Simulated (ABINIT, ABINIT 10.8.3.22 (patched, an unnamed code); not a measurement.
## A GW run on CsBr (Pm-3m) in ABINIT, with inputs changed

What do changed inputs do to GW on CsBr (Pm-3m)?

Program: ABINIT 10.8.3.22 (patched build). Level of theory: PBE and many-body steps on it, plane waves. Results are calculated unless marked as measured.

The database entry behind the starting cell differs from later determinations by our own check (0.1 to 0.3 % short, probably kX units), so it need not match the best structure at ambient conditions.

### 1. Set-up

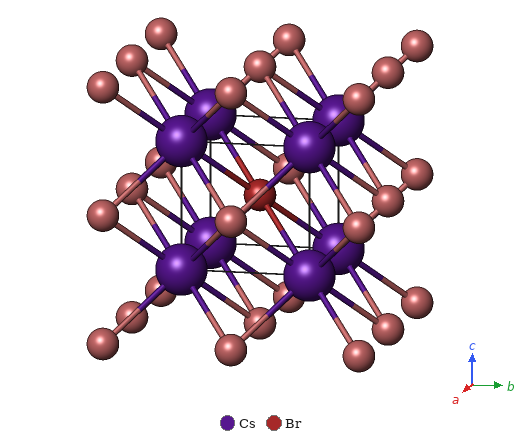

The cell as given, slightly off an axis (caesium purple, bromine red). Some periodic images of atoms are drawn too.

The cell and positions come from the Crystallography Open Database and are kept as given unless a step says otherwise. Spin-orbit coupling is left out unless a step names it.

### 2. Screening, 2×2×2 mesh, 60 bands, screening to 114.3 eV

This step: ABINIT 10.8.3.22 (patched build); RPA screening on PBE, plane waves, norm-conserving pseudopotentials.

The RPA dielectric matrix is built and inverted for each q.

run.abi reads:

```
acell 3*1.0 Angstrom
rprim 
  4.286000000000 0.000000000000 0.000000000000
  0.000000000000 4.286000000000 0.000000000000
  0.000000000000 0.000000000000 4.286000000000
ntypat 2
znucl 55 35
natom 2
typat 1 2
xred 
  0.000000000000 0.000000000000 0.000000000000
  0.500000000000 0.500000000000 0.500000000000
pp_dirpath "pseudos"
pseudos "Cs.upf, Br.upf"
ecut 19
ngkpt 2 2 2
nshiftk 1
shiftk 0 0 0
kptopt 1
chksymbreak 0
istwfk *1
occopt 1
irdwfk 1
optdriver 3
nband 60
ecuteps 4.2
inclvkb 2
awtr 1
symchi 1
indata_prefix "in"
outdata_prefix "out"
tmpdata_prefix "tmp"
```

Command:

```sh
$ abinit run.abi > log
```

Log:

```text
.Version 10.8.3.22 of ABINIT. v10.8.2 released Aug 2026.

 Symmetries : space group Pm -3 m (#221); Bravais cP (primitive cubic)
[... echo of the input left out ...]
== DATASET  1 ==================================================================
-   mpi_nproc: 1, omp_nthreads: -1 (-1 if OMP is not activated)

--- !DatasetInfo
iteration_state: {dtset: 1, }
dimensions: {natom: 2, nkpt: 4, mband: 60, nsppol: 1, nspinor: 1, nspden: 1, mpw: 2176, }
cutoff_energies: {ecut:  19.0, pawecutdg:  -1.0, }
electrons: {nelect:   1.60000000E+01, charge:   0.00000000E+00, occopt:   1.00000000E+00, tsmear:   1.00000000E-02, }

 SCREENING: Calculation of the susceptibility and dielectric matrices

 Based on a program developped by R.W. Godby, V. Olevano, G. Onida, and L. Reining.
 Incorporated in ABINIT by V. Olevano, G.-M. Rignanese, and M. Torrent.
.Using double precision arithmetic ; gwpc =  8

[... cell and pseudopotentials left out ...]
--------------------------------------------------------------------------------

 ==== K-mesh for the wavefunctions ====
 Number of points in the irreducible wedge :     4
[... list of points left out ...]
 Together with 48 symmetry operations and time-reversal symmetry
 yields     8 points in the full Brillouin Zone.

 ==== Q-mesh for the screening function ====
 Number of points in the irreducible wedge :     4
[... list of points left out ...]
 Together with 48 symmetry operations and time-reversal symmetry
 yields     8 points in the full Brillouin Zone.

 setmesh: FFT mesh size selected  =    24x   24x   24
          total number of points  =        13824

 vcoul_init : cutoff-mode = AUXILIARY_FUNCTION
 q-points for optical limit:   1
     1)      0.000010    0.000020    0.000030

- screening: taking advantage of time-reversal symmetry
- Maximum band index for partially occupied states nbvw = 8
- Remaining bands to be divided among processors   nbcw = 52
- Number of bands treated by each node ~52

 Number of electrons calculated from density =   16.0000; Expected =   16.0000
 average of density, n =  0.030114
 r_s =    1.9940
 omega_plasma =   16.7394 [eV]

 calculating chi0 at frequencies [eV] :
  1    0.000000E+00    0.000000E+00
  2    0.000000E+00    1.673937E+01

--------------------------------------------------------------------------------
  q-point number  1        q = ( 0.000000, 0.000000, 0.000000) [r.l.u.]
--------------------------------------------------------------------------------
[... chi0 elements left out ...]
 For q-point:  0.000010 0.000020 0.000030
  dielectric constant =   3.3766
  dielectric constant without local fields =   3.9758

  Average fulfillment of the sum rule on Im[epsilon] for q-point    1 :     70.91  [%]
[... wings left out ...]
  q-point number  2        q = ( 0.500000, 0.000000, 0.000000) [r.l.u.]
--------------------------------------------------------------------------------
[... chi0 elements left out ...]
  Average fulfillment of the sum rule on Im[epsilon] for q-point    2 :     83.58  [%]

 [... 2 further q-points ...]
```

Elapsed: 9.3 s, on 1 MPI rank of Arm Neoverse N1, shared host; peak memory 0.12 GiB.

Numbers from this step:

```yaml
eps_infinity_with_local_fields_on_this_mesh_along_the_program_s_q_direction: 3.377
the_same_without_local_fields: 3.976
plasma_frequency: 16.74 eV
plane_waves_in_the_screening_matrix: 203
```

Local fields lower ε∞ by 15 %. On a Γ-centred mesh this coarse the value itself is usually too large, while a short band sum pulls it down.

### 3. Base

The self-energy is evaluated for the states that the input lists, and the levels follow from it, in one-shot runs by the linearised quasiparticle equation.

This step: G0W0 on PBE, plane waves, norm-conserving pseudopotentials.

run.abi, as its differences from that of step 2:

```diff
@@ -23,8 +23,15 @@
 irdwfk 1
-optdriver 3
+optdriver 4
 nband 60
+gwcalctyp 0
+ecutsigx 19
+symsigma 1
+nkptgw 1
+kptgw 
+  0.0000000000 0.0000000000 0.0000000000
+bdgw 
+  6 11
 ecuteps 4.2
-inclvkb 2
-awtr 1
-symchi 1
+irdscr 1
+ppmodel 1
 indata_prefix "in"
```

Command:

```sh
$ abinit run.abi > log
```

Log:

```text
.Version 10.8.3.22 of ABINIT. v10.8.2 released Aug 2026.

 Symmetries : space group Pm -3 m (#221); Bravais cP (primitive cubic)
[... echo of the input left out ...]
== DATASET  1 ==================================================================
-   mpi_nproc: 1, omp_nthreads: -1 (-1 if OMP is not activated)

--- !DatasetInfo
iteration_state: {dtset: 1, }
dimensions: {natom: 2, nkpt: 4, mband: 60, nsppol: 1, nspinor: 1, nspden: 1, mpw: 2176, }
cutoff_energies: {ecut:  19.0, pawecutdg:  -1.0, }
electrons: {nelect:   1.60000000E+01, charge:   0.00000000E+00, occopt:   1.00000000E+00, tsmear:   1.00000000E-02, }

 SIGMA: Calculation of the GW corrections

 Based on a program developped by R.W. Godby, V. Olevano, G. Onida, and L. Reining.
 Incorporated in ABINIT by V. Olevano, G.-M. Rignanese, and M. Torrent.
.Using double precision arithmetic ; gwpc =  8

[... cell and pseudopotentials left out ...]
--------------------------------------------------------------------------------

 ==== K-mesh for the wavefunctions ====
 Number of points in the irreducible wedge :     4
[... list of points left out ...]
 Together with 48 symmetry operations and time-reversal symmetry
 yields     8 points in the full Brillouin Zone.

 ==== Q-mesh for screening function ====
 Number of points in the irreducible wedge :     4
[... list of points left out ...]
 Together with 48 symmetry operations and time-reversal symmetry
 yields     8 points in the full Brillouin Zone.

 vcoul_init : cutoff-mode = AUXILIARY_FUNCTION
 q-points for optical limit:   1
     1)      0.000010    0.000020    0.000030
 setmesh: FFT mesh size selected  =    32x   32x   32
          total number of points  =        32768

 Number of electrons calculated from density =   16.0000; Expected =   16.0000
 average of density, n =  0.030114
 r_s =    1.9940
 omega_plasma =   16.7394 [eV]

 === KS Band Gaps ===
  >>>> For spin  1
   Minimum direct gap =   4.5267 [eV], located at k-point      :   0.0000  0.0000  0.0000
   Fundamental gap    =   4.5267 [eV], Top of valence bands at :   0.0000  0.0000  0.0000
                                       Bottom of conduction at :   0.0000  0.0000  0.0000
 SIGMA fundamental parameters:
 PLASMON POLE MODEL  1
 number of plane-waves for SigmaX                 2103
 number of plane-waves for SigmaC and W            203
 number of plane-waves for wavefunctions          2103
 number of bands                                    60
 number of independent spin polarizations            1
 number of spinorial components                      1
 number of k-points in IBZ                           4
 number of q-points in IBZ                           4
 number of symmetry operations                      48
 number of k-points in BZ                            8
 number of q-points in BZ                            8
 number of frequencies for dSigma/dE                 9
 frequency step for dSigma/dE [eV]                0.25
 number of omega for Sigma on real axis              0
 max omega for Sigma on real axis  [eV]           0.00
 zcut for avoiding poles [eV]                     0.10

 EPSILON^-1 parameters (SCR file):
 dimension of the eps^-1 matrix on file            203
 dimension of the eps^-1 matrix used               203
 number of plane-waves for wavefunctions          2103
 number of bands                                    60
 number of q-points in IBZ                           4
 number of frequencies                               2
 number of real frequencies                          1
 number of imag frequencies                          1

 matrix elements of self-energy operator (all in [eV])

 Perturbative Calculation

--- !SelfEnergy_ee
iteration_state: {dtset: 1, }
kpoint     : [   0.000,    0.000,    0.000, ]
spin       : 1
KS_gap     :    4.527
QP_gap     :    6.265
Delta_QP_KS:    1.738
data: !SigmaeeData |
     Band     E0 <VxcDFT>   SigX SigC(E0)      Z dSigC/dE  Sig(E)    E-E0       E
        6   1.366 -12.789 -16.375   2.444   0.816  -0.225 -13.721  -0.932   0.433
        7   1.366 -12.789 -16.375   2.444   0.816  -0.225 -13.721  -0.932   0.433
        8   1.366 -12.789 -16.375   2.444   0.816  -0.225 -13.721  -0.932   0.433
        9   5.892  -7.224  -3.143  -3.134   0.851  -0.175  -6.418   0.806   6.699
       10   6.295  -7.280  -3.266  -2.999   0.845  -0.183  -6.421   0.858   7.153
       11   6.295  -7.280  -3.266  -2.999   0.845  -0.183  -6.421   0.858   7.153

== END DATASET(S) ==============================================================
================================================================================

 -outvars: echo values of variables after computation  --------
           etotal      0.0000000000E+00
            nband          60
             nkpt           4
          spgroup         221
 [... the other variables as echoed above ...]

 Calculation completed.
```

It took 8.2 s on 1 MPI rank; peak memory 0.13 GiB.

This step gave:

```
G0W0 gap on the points computed              : 6.266 eV
starting gap on the mesh                     : 4.527 eV
k of the valence top                         : 0, 0, 0
k of the conduction bottom                   : 0, 0, 0
Z at the valence top                         : 0.816
Z at the conduction bottom                   : 0.851
least direct G0W0 gap on the computed points : 6.266 eV
```

The gap on the mesh goes from 4.53 eV to 6.27 eV, a correction of +1.74 eV.

### 4. Broadening of the poles

run.abi, as its differences from that of step 3:

```diff
@@ -36,2 +36,3 @@
 ppmodel 1
+zcut 0.5 eV
 indata_prefix "in"
```

Command:

```sh
$ abinit run.abi > log
```

Log:

```text
.Version 10.8.3.22 of ABINIT. v10.8.2 released Aug 2026.

 Symmetries : space group Pm -3 m (#221); Bravais cP (primitive cubic)
[... echo of the input left out ...]
== DATASET  1 ==================================================================
-   mpi_nproc: 1, omp_nthreads: -1 (-1 if OMP is not activated)

--- !DatasetInfo
iteration_state: {dtset: 1, }
dimensions: {natom: 2, nkpt: 4, mband: 60, nsppol: 1, nspinor: 1, nspden: 1, mpw: 2176, }
cutoff_energies: {ecut:  19.0, pawecutdg:  -1.0, }
electrons: {nelect:   1.60000000E+01, charge:   0.00000000E+00, occopt:   1.00000000E+00, tsmear:   1.00000000E-02, }

 SIGMA: Calculation of the GW corrections

 Based on a program developped by R.W. Godby, V. Olevano, G. Onida, and L. Reining.
 Incorporated in ABINIT by V. Olevano, G.-M. Rignanese, and M. Torrent.
.Using double precision arithmetic ; gwpc =  8

[... cell and pseudopotentials left out ...]
--------------------------------------------------------------------------------

 ==== K-mesh for the wavefunctions ====
 Number of points in the irreducible wedge :     4
[... list of points left out ...]
 Together with 48 symmetry operations and time-reversal symmetry
 yields     8 points in the full Brillouin Zone.

 ==== Q-mesh for screening function ====
 Number of points in the irreducible wedge :     4
[... list of points left out ...]
 Together with 48 symmetry operations and time-reversal symmetry
 yields     8 points in the full Brillouin Zone.

 vcoul_init : cutoff-mode = AUXILIARY_FUNCTION
 q-points for optical limit:   1
     1)      0.000010    0.000020    0.000030
 setmesh: FFT mesh size selected  =    32x   32x   32
          total number of points  =        32768

 Number of electrons calculated from density =   16.0000; Expected =   16.0000
[...]
number of k-points in BZ                            8
 number of q-points in BZ                            8
 number of frequencies for dSigma/dE                 9
 frequency step for dSigma/dE [eV]                0.25
 number of omega for Sigma on real axis              0
 max omega for Sigma on real axis  [eV]           0.00
 zcut for avoiding poles [eV]                     0.50

 EPSILON^-1 parameters (SCR file):
 dimension of the eps^-1 matrix on file            203
 dimension of the eps^-1 matrix used               203
 number of plane-waves for wavefunctions          2103
 number of bands                                    60
 number of q-points in IBZ                           4
 number of frequencies                               2
 number of real frequencies                          1
 number of imag frequencies                          1

 matrix elements of self-energy operator (all in [eV])

 Perturbative Calculation

--- !SelfEnergy_ee
iteration_state: {dtset: 1, }
kpoint     : [   0.000,    0.000,    0.000, ]
spin       : 1
KS_gap     :    4.527
QP_gap     :    6.265
Delta_QP_KS:    1.738
data: !SigmaeeData |
     Band     E0 <VxcDFT>   SigX SigC(E0)      Z dSigC/dE  Sig(E)    E-E0       E
        6   1.366 -12.789 -16.375   2.444   0.816  -0.225 -13.721  -0.932   0.433
        7   1.366 -12.789 -16.375   2.444   0.816  -0.225 -13.721  -0.932   0.433
        8   1.366 -12.789 -16.375   2.444   0.816  -0.225 -13.721  -0.932   0.433
        9   5.892  -7.224  -3.143  -3.134   0.851  -0.175  -6.418   0.806   6.699
       10   6.295  -7.280  -3.266  -2.999   0.845  -0.183  -6.421   0.858   7.153
       11   6.295  -7.280  -3.266  -2.999   0.845  -0.183  -6.421   0.858   7.153

== END DATASET(S) ==============================================================
================================================================================

 -outvars: echo values of variables after computation  --------
           etotal      0.0000000000E+00
            nband          60
             nkpt           4
          spgroup         221
 [... the other variables as echoed above ...]

 Calculation completed.
```

Elapsed: 8.3 s, on 1 MPI rank; peak memory 0.13 GiB.

This step gave:

| Quantity | Value |
| --- | --- |
| G0W0 gap on the points computed | 6.266 eV |
| starting gap on the mesh | 4.527 eV |
| k of the valence top | 0, 0, 0 |
| k of the conduction bottom | 0, 0, 0 |
| Z at the valence top | 0.816 |
| Z at the conduction bottom | 0.851 |
| least direct G0W0 gap on the computed points | 6.266 eV |

Against G0W0 in ABINIT (2×2×2 mesh, 60 bands, screening to 114.3 eV, Godby-Needs plasmon pole), the gap moves by +0.000 eV.

### 5. Screening cutoff above the file's

run.abi, as its differences from that of step 4:

```diff
@@ -33,6 +33,5 @@
   6 11
-ecuteps 4.2
+ecuteps 16.8
 irdscr 1
 ppmodel 1
-zcut 0.5 eV
 indata_prefix "in"
```

Command:

```sh
$ abinit run.abi > log
```

Log:

```text
.Version 10.8.3.22 of ABINIT. v10.8.2 released Aug 2026.

 Symmetries : space group Pm -3 m (#221); Bravais cP (primitive cubic)
[... echo of the input left out ...]
== DATASET  1 ==================================================================
-   mpi_nproc: 1, omp_nthreads: -1 (-1 if OMP is not activated)

--- !DatasetInfo
iteration_state: {dtset: 1, }
dimensions: {natom: 2, nkpt: 4, mband: 60, nsppol: 1, nspinor: 1, nspden: 1, mpw: 2176, }
cutoff_energies: {ecut:  19.0, pawecutdg:  -1.0, }
electrons: {nelect:   1.60000000E+01, charge:   0.00000000E+00, occopt:   1.00000000E+00, tsmear:   1.00000000E-02, }

 SIGMA: Calculation of the GW corrections

 Based on a program developped by R.W. Godby, V. Olevano, G. Onida, and L. Reining.
 Incorporated in ABINIT by V. Olevano, G.-M. Rignanese, and M. Torrent.
.Using double precision arithmetic ; gwpc =  8

[... cell and pseudopotentials left out ...]
--------------------------------------------------------------------------------

 ==== K-mesh for the wavefunctions ====
 Number of points in the irreducible wedge :     4
[... list of points left out ...]
 Together with 48 symmetry operations and time-reversal symmetry
 yields     8 points in the full Brillouin Zone.

 ==== Q-mesh for screening function ====
 Number of points in the irreducible wedge :     4
[... list of points left out ...]
 Together with 48 symmetry operations and time-reversal symmetry
 yields     8 points in the full Brillouin Zone.

 vcoul_init : cutoff-mode = AUXILIARY_FUNCTION
 q-points for optical limit:   1
     1)      0.000010    0.000020    0.000030
 setmesh: FFT mesh size selected  =    32x   32x   32
          total number of points  =        32768

 Number of electrons calculated from density =   16.0000; Expected =   16.0000
[...]
number of k-points in BZ                            8
 number of q-points in BZ                            8
 number of frequencies for dSigma/dE                 9
 frequency step for dSigma/dE [eV]                0.25
 number of omega for Sigma on real axis              0
 max omega for Sigma on real axis  [eV]           0.00
 zcut for avoiding poles [eV]                     0.10

 EPSILON^-1 parameters (SCR file):
 dimension of the eps^-1 matrix on file            203
 dimension of the eps^-1 matrix used               203
 number of plane-waves for wavefunctions          2103
 number of bands                                    60
 number of q-points in IBZ                           4
 number of frequencies                               2
 number of real frequencies                          1
 number of imag frequencies                          1

 matrix elements of self-energy operator (all in [eV])

 Perturbative Calculation

--- !SelfEnergy_ee
iteration_state: {dtset: 1, }
kpoint     : [   0.000,    0.000,    0.000, ]
spin       : 1
KS_gap     :    4.527
QP_gap     :    6.265
Delta_QP_KS:    1.738
data: !SigmaeeData |
     Band     E0 <VxcDFT>   SigX SigC(E0)      Z dSigC/dE  Sig(E)    E-E0       E
        6   1.366 -12.789 -16.375   2.444   0.816  -0.225 -13.721  -0.932   0.433
        7   1.366 -12.789 -16.375   2.444   0.816  -0.225 -13.721  -0.932   0.433
        8   1.366 -12.789 -16.375   2.444   0.816  -0.225 -13.721  -0.932   0.433
        9   5.892  -7.224  -3.143  -3.134   0.851  -0.175  -6.418   0.806   6.699
       10   6.295  -7.280  -3.266  -2.999   0.845  -0.183  -6.421   0.858   7.153
       11   6.295  -7.280  -3.266  -2.999   0.845  -0.183  -6.421   0.858   7.153

== END DATASET(S) ==============================================================
================================================================================

 -outvars: echo values of variables after computation  --------
           etotal      0.0000000000E+00
            nband          60
             nkpt           4
          spgroup         221
 [... the other variables as echoed above ...]

 Calculation completed.
```

Elapsed: 8.2 s, on 1 MPI rank; peak memory 0.13 GiB.

The run ended normally, though the input holds a fault or crude settings.

The fault put into this input: screening cutoff above the file's. It printed a gap of 6.27 eV, the value of the sound run: the program fell back on what its files hold, so an unchanged gap is no proof of convergence.

### 6. The runs together

Times are wall times on 1 MPI rank of Arm Neoverse N1, shared host, good to a factor of about two. A run's time includes the screening step that it read.

```tsv
run	mesh	bands	screening cutoff (eV)	DFT gap (eV)	gap on the mesh (eV)	direct (eV)	ε∞ used	time
base	2×2×2	60	114.3	4.527	6.266	6.266	3.38	18 s
broadening of the poles	2×2×2	60	114.3	4.527	6.266	6.266	3.38	18 s
```

### 7. Results

```json
{
 "base": "6.266 eV",
 "broadening of the poles": "6.266 eV",
 "known limits": "not at the basis limit; no spin-orbit coupling; coarse k mesh"
}
```

Broadening of the poles: no change against base (keys changed: zcut). Bands and cutoff are finite, so the gap is not at the basis limit. The miss can reach some tenths of an eV and take either sign; the mesh is an error of its own. In the G0W0 runs levels were corrected at 1 k point alone, so a gap called «on the mesh» is the least over those, and an edge elsewhere would be missed. The 2×2×2 mesh is coarse for this cell, which bears on the long-range parts of exchange and screening. The many-body steps are scalar-relativistic: spin-orbit coupling is not in them.

[Paths, hosts, dates, memory and timing lines, banners, echoed tables and standing remarks are left out of the program output.]

[Logs are printed without paths, hosts, clocks, repeated set-up lines and the standing remarks that a program may print on its own settings, such as how far it seeks lower states.]

[Runs of the session that timed out or met a known fault of the program may be left out.]

[Hosts, paths, dates, database ids (printed as entryN), source tags and the programs' standing remarks are cut or masked in the printed files.]

[G0W0 gaps are taken among the corrected bands and points alone; a level outside them can change the order at an edge.]

[Where the unnamed code stands beside ABINIT at settings called matched, ABINIT's density can come from a denser mesh and the files from another edition; pairs whose starting gaps differed by over 0.03 eV were left out, so agreement reads better than it is.]
